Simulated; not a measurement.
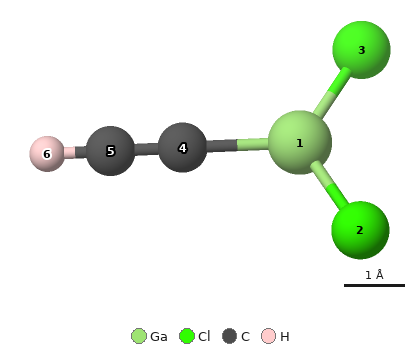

Figure 1. The structure as given in the input (ball-and-stick view, seen at a tilt; atoms are numbered from 1 in the order of the input). Sticks mark near contacts. Bond lengths as drawn: Cl–Ga 2.08 Å, C–C 1.21 Å, C–Ga 1.96 Å and C–H 1.06 Å.

# Run report: C2HCl2Ga, geometry relaxation

- system: C2HCl2Ga (GaCl2(CCH))
- method: RKS r2SCAN-D4/def2-SVP

The geometry: GFN2-xTB start. Figures and captions count atoms from 1; the log counts them from 0 in places.

### Input file
```yaml
crystal:
  periodic: [false, false, false]
  atoms:
    - {symbol: Ga, position_ang: [0.606540, 1.056490, 0.004910]}
    - {symbol: Cl, position_ang: [2.688580, 1.026390, 0.040850]}
    - {symbol: Cl, position_ang: [-0.448320, 2.851450, -0.029660]}
    - {symbol: C, position_ang: [-0.374410, -0.642150, 0.000730]}
    - {symbol: C, position_ang: [-0.973080, -1.688780, -0.005980]}
    - {symbol: H, position_ang: [-1.499310, -2.603390, -0.010860]}
basis:
  gaussian: {orbitals: def2-SVP}
hamiltonian: {xc: r2scan, dispersion: d4}
scf: {omitted_lower_state_checks: [starts]}
output: {orbitals: {seedname: orbitals}}
relax: {f_tol: 0.02, max_steps: 100}
```

Run on 4 threads of Arm Neoverse V2, 23 GiB of memory available, shared host.

Launched with:
```bash
dft run in.yaml --threads 4 --pin off --events-out ev --progress --plain --max-ram 3916MiB
```

### What the program printed
```
Functional definition: r2SCAN
  name "r2SCAN"
  cite "Furness, Kaplan, Ning, Perdew & Sun, J. Phys. Chem. Lett. 11, 8208 (2020) doi:10.1021/acs.jpclett.0c02405"
  cite "Furness, Kaplan, Ning, Perdew & Sun, J. Phys. Chem. Lett. 11, 9248 (2020) doi:10.1021/acs.jpclett.0c03077"
  parent r2scan
  parameter k0 = 0.174
  parameter k1 = 0.065
  parameter a1 = 4.9479
  exchange = r2scan_x(k0 = k0, k1 = k1, a1 = a1)
  correlation = r2scan_c
these checks for a lower state are left out or cut short: starts
1119 factors; their error is unknown
mean field evaluation 1: about -79489.8274 eV, gradient 4.9e1 eV
mean field evaluation 2: about -79468.5648 eV, gradient 9.8e1 eV
mean field evaluation 4: about -79494.7906 eV, gradient 1.9e1 eV
mean field evaluation 8: about -79495.6828 eV, gradient 3.3e-2 eV
mean field evaluation 16: about -79495.6240 eV, gradient 5.9e-5 eV
mean field -79495.62399558 eV, -2921.4102977683 hartree, gradient 5.9e-5 eV, S^2 0.000000; 0 other end points of the search recorded, 0 dependent functions left out
the calculation of the forces begins
reference -79495.62400588 eV, -2921.4102981467 hartree; 39, 39 occupied and 62, 62 virtual orbitals, 1119 factors
relax step   1: F+E_penalty+E_count = -79495.66712048 eV  Δ(F+E_penalty+E_count) = +0.000e0 eV  max|allowed force component| = 2.519e0 eV/Å  Δτ_max = 0.0000 Å  (27 SCF iters, accepted)
these checks for a lower state are left out or cut short: starts, cluster_reference, orbital_swaps, neighbouring_geometries, increment
1119 factors; their error is unknown
mean field -79495.73457762 eV, -2921.4143615834 hartree, gradient 1.9e-5 eV, S^2 0.000000; 0 other end points of the search recorded, 0 dependent functions left out
the calculation of the forces begins
reference -79495.73458784 eV, -2921.4143619588 hartree; 39, 39 occupied and 62, 62 virtual orbitals, 1119 factors
relax step   2: F+E_penalty+E_count = -79495.77755146 eV  Δ(F+E_penalty+E_count) = -1.104e-1 eV  max|allowed force component| = 5.284e-1 eV/Å  Δτ_max = 0.0402 Å  (31 SCF iters, accepted)
these checks for a lower state are left out or cut short: starts, cluster_reference, orbital_swaps, neighbouring_geometries, increment
1119 factors; their error is unknown
mean field -79495.74364610 eV, -2921.4146948440 hartree, gradient 2.0e-5 eV, S^2 0.000000; 0 other end points of the search recorded, 0 dependent functions left out
the calculation of the forces begins
reference -79495.74365625 eV, -2921.4146952170 hartree; 39, 39 occupied and 62, 62 virtual orbitals, 1119 factors
relax step   3: F+E_penalty+E_count = -79495.78673102 eV  Δ(F+E_penalty+E_count) = -9.180e-3 eV  max|allowed force component| = 7.557e-2 eV/Å  Δτ_max = 0.0272 Å  (31 SCF iters, accepted)
these checks for a lower state are left out or cut short: starts, cluster_reference, orbital_swaps, neighbouring_geometries, increment
1119 factors; their error is unknown
mean field evaluation 32: about -79495.8028 eV, gradient 1.7e-4 eV
mean field -79495.74384119 eV, -2921.4147020133 hartree, gradient 2.0e-5 eV, S^2 0.000000; 0 other end points of the search recorded, 0 dependent functions left out
the calculation of the forces begins
reference -79495.74385135 eV, -2921.4147023865 hartree; 39, 39 occupied and 62, 62 virtual orbitals, 1119 factors
relax step   4: F+E_penalty+E_count = -79495.78690314 eV  Δ(F+E_penalty+E_count) = -1.721e-4 eV  max|allowed force component| = 4.853e-3 eV/Å  Δτ_max = 0.0026 Å  (32 SCF iters, accepted)
```

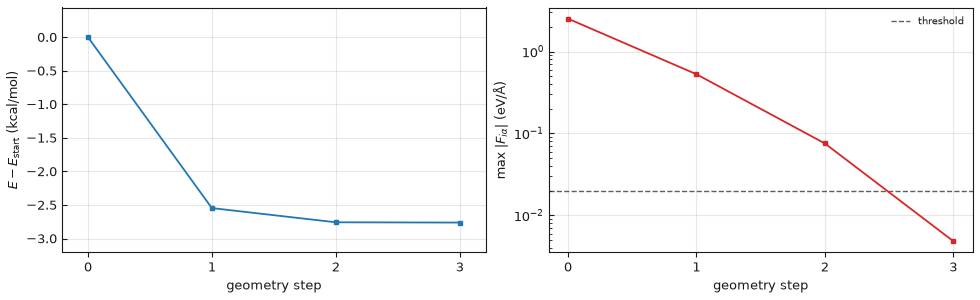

Figure 2. Progress of the relaxation, step by step (the first geometry is step 0 here and step 1 in the log).

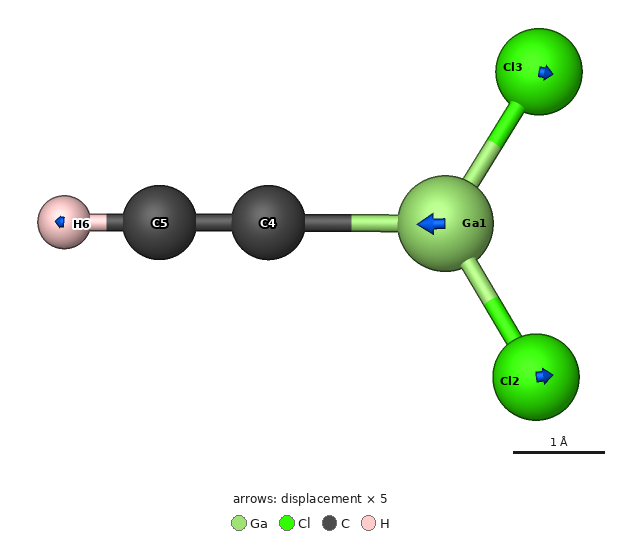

Figure 3. The starting structure with the displacements as blue arrows, magnified 5 times (ball-and-stick view, seen at a tilt). The two geometries are laid on each other by the best rigid fit. Ga1 moves most after the best rigid fit: 0.065 Å. Largest moves by element: Ga 0.065 Å, Cl 0.039 Å, H 0.022 Å, C 0.015 Å. Distances before and after: Ga1–C4 1.962 → 1.881 Å, Ga1–Cl2 2.083 → 2.129 Å, C5–H6 1.055 → 1.077 Å, C4–C5 1.206 → 1.222 Å. Among the angles that change: Cl2–Ga1–Cl3 121.3° → 116.4°, Cl2–Ga1–C4 119.2° → 121.8°, Cl3–Ga1–C4 119.5° → 121.8°. Over 3 geometry steps the energy falls by 2.76 kcal/mol. Largest force component: 2.5 eV/Å at the start, 0.0049 eV/Å at the end. (Atoms are counted from 1 in the order of the input.)

```
these checks for a lower state are left out or cut short: starts
1119 factors; their error is unknown
mean field -79495.74384119 eV, -2921.4147020133 hartree, gradient 1.9e-5 eV, S^2 0.000000; 0 other end points of the search recorded, 0 dependent functions left out
the calculation of the forces begins
reference -79495.74385135 eV, -2921.4147023865 hartree; 39, 39 occupied and 62, 62 virtual orbitals, 1119 factors
Total energy: -79495.78691329 eV, -2921.4162848839 hartree
Atom 0 at     0.575960     0.999379     0.003942 Å, force    -0.001151    -0.000651     0.000833 eV/Å
Atom 1 at     2.703315     1.062961     0.041410 Å, force     0.000285    -0.000226     0.000083 eV/Å
Atom 2 at    -0.426612     2.876732    -0.028890 Å, force    -0.000757     0.000201     0.000061 eV/Å
Atom 3 at    -0.366347    -0.629084    -0.000331 Å, force     0.004853    -0.000765    -0.003034 eV/Å
Atom 4 at    -0.974397    -1.688495    -0.005967 Å, force    -0.004678     0.001844     0.002535 eV/Å
Atom 5 at    -1.511920    -2.621484    -0.010175 Å, force     0.001449    -0.000403    -0.000477 eV/Å
Dipole moment:    -0.247336    -0.428140    -0.001642 e Å
Checks for a lower state left out: starts
```

### Trajectory as extended XYZ (Å, eV, eV/Å), 4 frames, from step=1 to step=4
```
6
Properties=species:S:1:pos:R:3:forces:R:3 step=1 energy=-79495.66712
Ga    0.6065    1.0565    0.0049   -1.0967  -1.9088  -0.0048
Cl    2.6886    1.0264    0.0408    0.8222   0.0820   0.0144
Cl   -0.4483    2.8514   -0.0297   -0.3401   0.7517  -0.0117
C    -0.3744   -0.6421    0.0007    1.4466   2.5194   0.0085
C    -0.9731   -1.6888   -0.0060   -0.3963  -0.6804  -0.0016
H    -1.4993   -2.6034   -0.0109   -0.4356  -0.7639  -0.0047
6
Properties=species:S:1:pos:R:3:forces:R:3 step=2 energy=-79495.77755
Ga    0.5876    1.0210    0.0043   -0.3007  -0.5284  -0.0009
Cl    2.7125    1.0458    0.0414    0.0298   0.0449   0.0005
Cl   -0.4449    2.8780   -0.0295    0.0208   0.0506   0.0003
C    -0.3686   -0.6317    0.0003    0.2305   0.3898  -0.0027
C    -0.9759   -1.6920   -0.0060    0.1112   0.2064   0.0041
H    -1.5107   -2.6211   -0.0106   -0.0916  -0.1633  -0.0013
6
Properties=species:S:1:pos:R:3:forces:R:3 step=3 energy=-79495.78673
Ga    0.5745    0.9972    0.0040    0.0347   0.0592   0.0012
Cl    2.7013    1.0635    0.0413    0.0131  -0.0032   0.0003
Cl   -0.4249    2.8755   -0.0289   -0.0103   0.0111  -0.0002
C    -0.3659   -0.6279   -0.0001   -0.0378  -0.0756  -0.0036
C    -0.9737   -1.6875   -0.0060   -0.0063   0.0000   0.0028
H    -1.5113   -2.6208   -0.0103    0.0067   0.0084  -0.0005
6
Properties=species:S:1:pos:R:3:forces:R:3 step=4 energy=-79495.78690
Ga    0.5760    0.9994    0.0039   -0.0012  -0.0007   0.0008
Cl    2.7033    1.0630    0.0414    0.0003  -0.0002   0.0001
Cl   -0.4266    2.8767   -0.0289   -0.0008   0.0002   0.0001
C    -0.3663   -0.6291   -0.0003    0.0049  -0.0008  -0.0030
C    -0.9744   -1.6885   -0.0060   -0.0047   0.0018   0.0025
H    -1.5119   -2.6215   -0.0102    0.0014  -0.0004  -0.0005
```

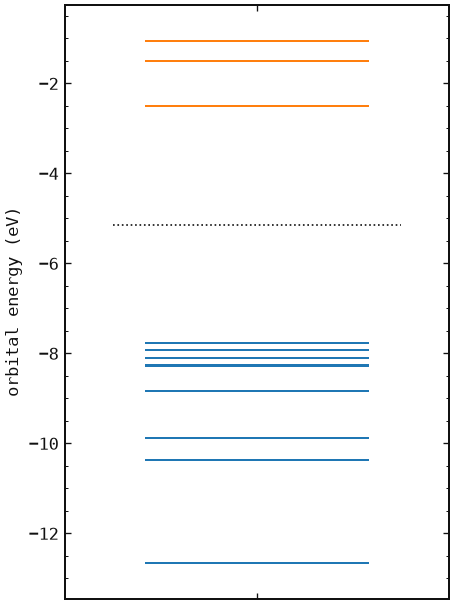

Figure 4. Orbital energies near the frontier; the dotted line parts filled from empty levels, and levels within 0.02 eV of each other stand side by side. Highest filled −7.77 eV, lowest empty −2.51 eV, 5.26 eV apart.

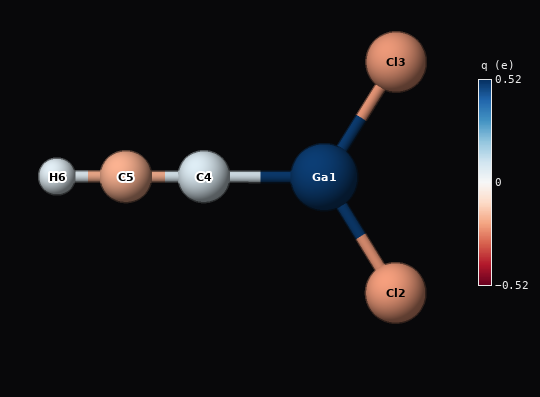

Figure 5. Mulliken charges, as the colour of each atom (ball-and-stick view, seen on its broad side; atoms are numbered from 1 in the order of the input; Mulliken charges depend strongly on the basis). By element: Ga +0.49, Cl −0.22, C −0.19 to +0.08 and H +0.06 e.

### Results in brief

- outcome: converged
- total energy: −79495.7869 eV
- mean-field energy: −79495.7439 eV
- dispersion energy: −0.0431 eV
- SCF solution under orbital rotations: stable
- HOMO: −7.77 eV
- LUMO: −2.51 eV
- largest force (length of the vector) at the end: 0.006 eV/Å
- dipole moment: 2.37 D
- wall time: 8 s (CPU time 29 s)
- peak memory: 0.18 GiB
